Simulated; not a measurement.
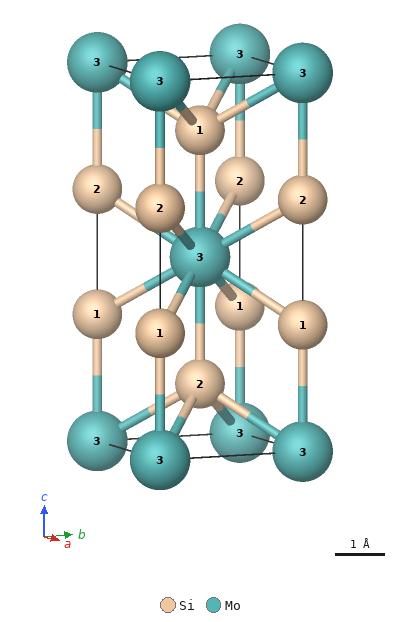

The input geometry (ball-and-stick view of the cell 2 times as large as that of the calculation, set on its symmetry axes, seen slightly off an axis; atoms are numbered from 1 in the order of the input).

Run report: MoSi2, single-point calculation

System: MoSi2 (I4/mmm, 3 atoms in the cell).
Method: DFT, PBE, plane waves, PAW, no spin polarisation.

The structure derives from an entry of the Crystallography Open Database. Figures and captions count atoms from 1; the log counts them from 0 in places.

Input file:
```yaml
crystal:
  lattice:
    - [-1.595015276, 1.595015276, 3.9124657063]
    - [1.595015276, -1.595015276, 3.9124657063]
    - [1.595015276, 1.595015276, -3.9124657063]
  atoms:
    - { symbol: Si, position: [0.3346549008, 0.3346549008, 0.0] }
    - { symbol: Si, position: [0.6653450992, 0.6653450992, 0.0] }
    - { symbol: Mo, position: [0.0, 0.0, 0.0] }
basis:
  ecutwfc: 420
kpoints:
  mp_grid: { grid: [12, 12, 12] }
hamiltonian:
  xc: pbe
scf:
  occupations: { method: fermi_dirac, width: 0.15 }
  lower_state_search: "off"
  mixing: { algorithm: anderson, beta: 0.9 }
output:
  forces: true
  eigenvalues: true
  stress: true
```

Run as:
```bash
dft run input.yaml --threads 1 --pin off --max-ram 3072MiB --backend cpu --events-out ev --progress --plain --runs-dir out
```

The program's output:
```
basis.fft_grid_basis auto: the FFT boxes are laid along the combinations [[1, 0, 1], [0, 1, 1], [0, 0, 1]] of the cell's own vectors, 3.190, 3.190 and 4.516 Å long. The dense box has 24×24×32 points. Along the cell's own vectors, as sized, it would have 32×32×32, 1.78 times as many. Of the 16 symmetry operations that the crystal satisfies within crystal.symmetry.tolerance (time reversal apart; of a slab, those that keep its plane) the dense box along the cell's own vectors carries 16, and the one as laid loses 12 of those. basis.fft_grid_basis: typed keeps the cell's own vectors: state it where this run's energies or levels are differenced outside the engine with another run's, or held beside a run that keeps those vectors.
Engine: dft, x86_64-unknown-linux-gnu
Pseudopotentials: kind: paw
Pseudopotential: Si, paw, valence charge 4, recommended cutoff 420 eV (normal), Si.paw
Pseudopotential: Mo, paw, valence charge 14, recommended cutoff 420 eV (normal), Mo.paw
Functional definition: PBE
  parameter kappa = 0.804
  parameter beta = 0.06672455060314922
  exchange = pbe_x(kappa = kappa, mu = beta*pi^2/3)
  correlation = pbe_c(beta = beta)
Crystal: 3 atoms, lattice volume = 39.814 Å³
Basis set: ecut = 420 eV, 769 PW (Γ), FFT grids on a1+a3, a2+a3, a3, exchange–correlation on 48×48×64 points (8 copies of the dense FFT grid, shifted against one another)
Bands: 15, of which v1, the nominal top of the filled ones, is band 11 counted from 1 (10 counted from 0)
Symmetry: 16 space group operations
Space group: I4/mmm (ITA 139), of the structure as read, at distance tolerance 3.4e-5 Å
k-points: 163 of 1728
Non-local potential: Si, projectors of the file, l = 0: 2, l = 1: 2, l = 2: 2
Non-local potential: Mo, projectors of the file, l = 0: 3, l = 1: 2, l = 2: 2, l = 3: 1
PAW form: soft (Blöchl's): semilocal exchange-correlation on the pseudo side does not see the compensation charge
PAW one-centre angular grid: Si, 110 points (default); XC on 64 Gauss nodes
PAW one-centre angular grid: Mo, 590 points (default); XC on 64 Gauss nodes
Initial density: superposition of atomic densities (neutral atoms: chi_scale 0, normalization atom), corrected by the library's trained network
Initial wavefunctions: pseudopotential atomic-orbital guess
Functional: x = pbe(κ = 0.804, μ = 0.2195149727645171), c = pbe(β = 0.06672455060314922)
SCF iter   1: F=—  HF=-6229.124217 eV  |F-HF|=—  |Δ(HF+E_count)|=         —  Δρ=4.63e-3  dr2=8.31e-3  ethr=1.77e-3  ⟨swp⟩=5.0  Hψ=13614  notcnv=0
preconditioner: auto → Kerker (q_TF=auto, 2.471 Å⁻¹)  [metal: Δε(μ)=0.101 eV  Ē_g=7.800 eV  σ=0.150 eV  W_gap=0.17  n_scr=10 (ndim 8)  ℏωp=22.0 eV  f_vac=0.000  D(μ)=0.35/eV (n_scr^D=0)]
SCF iter   2: F=—  HF=-6229.122864 eV  |F-HF|=—  |Δ(HF+E_count)|=   1.35e-3  Δρ=1.39e-3  dr2=8.94e-4  ethr=3.78e-5  ⟨swp⟩=1.9  Hψ=4993  notcnv=0  κ⁻¹=1.0e0(r=1)
SCF iter   3: F=—  HF=-6229.122701 eV  |F-HF|=—  |Δ(HF+E_count)|=   1.63e-4  Δρ=6.26e-4  dr2=3.36e-4  ethr=4.06e-6  ⟨swp⟩=2.0  Hψ=3982  notcnv=0  κ⁻¹=2.4e-1(r=2)
SCF iter   4: F=—  HF=-6229.122635 eV  |F-HF|=—  |Δ(HF+E_count)|=   6.61e-5  Δρ=9.04e-5  dr2=3.31e-6  ethr=1.53e-6  ⟨swp⟩=2.2  Hψ=3171  notcnv=0  κ⁻¹=4.1e-3(r=3)
SCF iter   5: F=—  HF=-6229.122625 eV  |F-HF|=—  |Δ(HF+E_count)|=   1.02e-5  Δρ=2.08e-5  dr2=8.18e-8  ethr=4.55e-10  ⟨swp⟩=3.9  Hψ=11976  notcnv=0  κ⁻¹=4.3e-5(r=4)
SCF iter   6: F=-6229.122625 eV  HF=-6229.122625 eV  |F-HF|=2.27e-10  |Δ(HF+E_count)|=   1.86e-8  Δρ=2.95e-6  dr2=1.98e-9  ethr=3.72e-10  ⟨swp⟩=2.1  Hψ=7353  notcnv=0
SCF 1 converged in 6 iterations: F = -6229.122625 eV  dr2 = 1.98e-9
  greatest PAW one-centre occupation: 0.998 electrons in one spin orbital (limit 2), on the Mo atom at site 2 (counted from 0), in its partial waves of l = 0
```

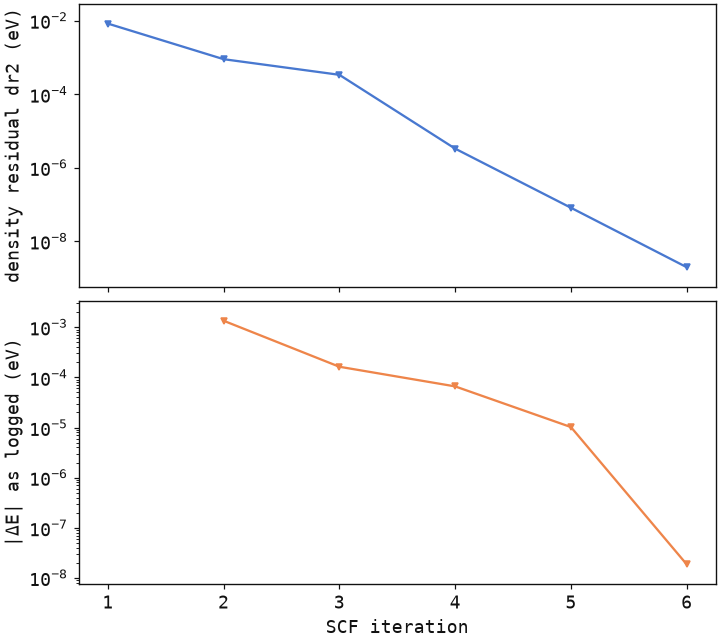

Convergence of the self-consistent field: density residual dr2 and size of the energy change against the SCF iteration. The residual falls at every step.

```
SCF converged after 6 iterations
Stability not checked: this state was not tested for a lower state beside it, because the mixer in use, unlike msr1, does not test its closes by its own steps (another_mixer; see scf.mixing.algorithm and scf.lower_state_search)
Free energy (F): -6229.122625 eV
Harris-Foulkes:  -6229.122625 eV  (|F-HF|=2.27e-10)
Internal energy: -6229.094449 eV  (E = F + TS)
E sigma→0 (E₀):  -6229.108537 eV
Entropy (-TS):   -0.028176 eV (-9.392 meV/atom)
Fermi energy:    16.171313 eV
--- Per-component energies (eV) ---
  E_band       = -42.659636
  E_kinetic    = 532.366530
  E_local      = -1142.037520  (includes V_loc(G=0)·N_el)
  E_nonlocal   = 192.879652
  E_hartree    = 426.293178
  E_xc         = -298.893530
  E_vxc        = -329.381316  (∫ρ·V_xc dr)
  E_paw        = -4226.895356  (= ΣΔE_a)
  E_vpaw       = -149.073554  (= ΣTr[D̂ρ^β])
  E_aug_tail   = 0.000046  (compensation charges beyond the density's cutoff)
  E_ewald      = -1712.807449
  E_smearing   = -0.028176  (= −TS)
  E_closure    = 0.000000  (closes the sum)
  Σ components = -6229.122625   (vs F -6229.122625, Δ=0.00e0)
--- Forces (eV/Å), atoms counted from 1 ---
  atom   1  Si    -0.00000000    -0.00000000    -0.00014774
  atom   2  Si     0.00000000    -0.00000000     0.00014774
  atom   3  Mo    -0.00000000     0.00000000     0.00000000
  max |Σ_I F_I| component: 1.11e-16 eV/Å
--- Stress (GPa, compression-positive) ---
        5.001790       0.000000      -0.000000
        0.000000       5.001790       0.000000
       -0.000000      -0.000000       4.995242
  P = ⅓ Tr σ = 4.9996 GPa (49.996 kbar)
--- Band table (eV; the first three rows and the last of 163) ---
  k-point 0: bands = ["-44.5359", "-18.6973", "-18.6069", "-18.6069", "2.6660", "9.7305", "12.7553", "13.0805", "13.5247", "13.5247", "16.5573", "19.3216", "19.3853", "19.7516", "19.7516"]
  k-point 1: bands = ["-44.5333", "-18.6938", "-18.6246", "-18.6220", "2.8828", "9.9224", "12.0853", "12.9953", "13.1436", "14.2556", "15.7774", "18.7997", "19.5555", "19.6943", "19.8516"]
  k-point 2: bands = ["-44.5263", "-18.6842", "-18.6710", "-18.6632", "3.5108", "10.3896", "11.3791", "11.9308", "13.3462", "14.3008", "14.8199", "18.4782", "19.5805", "19.9409", "20.0084"]
  k-point 162: bands = ["-44.5353", "-18.7228", "-18.6086", "-18.6086", "4.5617", "6.0340", "12.5979", "13.9398", "15.5834", "15.5834", "15.6965", "15.6965", "16.6935", "20.9146", "21.4319"]
```

Key numbers:

- outcome: converged
- space group (tolerance 0.01 Å): I4/mmm (139)
- electrons treated: 22
- free energy: −6229.1226 eV
- Fermi energy: 16.171 eV
- gap on the k-point mesh: none (metallic)
- pressure: 5.00 GPa
- largest force (length of the vector): under 0.001 eV/Å
- hardware: 1 thread of Intel Xeon (Sapphire Rapids), 32 GiB of memory available, shared host
- wall time: 4.6 s
- peak memory: 0.39 GiB

Settings chosen away from the usual ones: kpoints.mp_grid.grid set to [12, 12, 12] (from [18, 18, 18]); scf.lower_state_search set to off; scf.mixing.algorithm set to anderson; scf.mixing.beta set to 0.9. These settings are looser than, or depart from, a standard set-up, so the numbers are not reference values for this system. Results for this metal are sensitive to the k-point mesh.
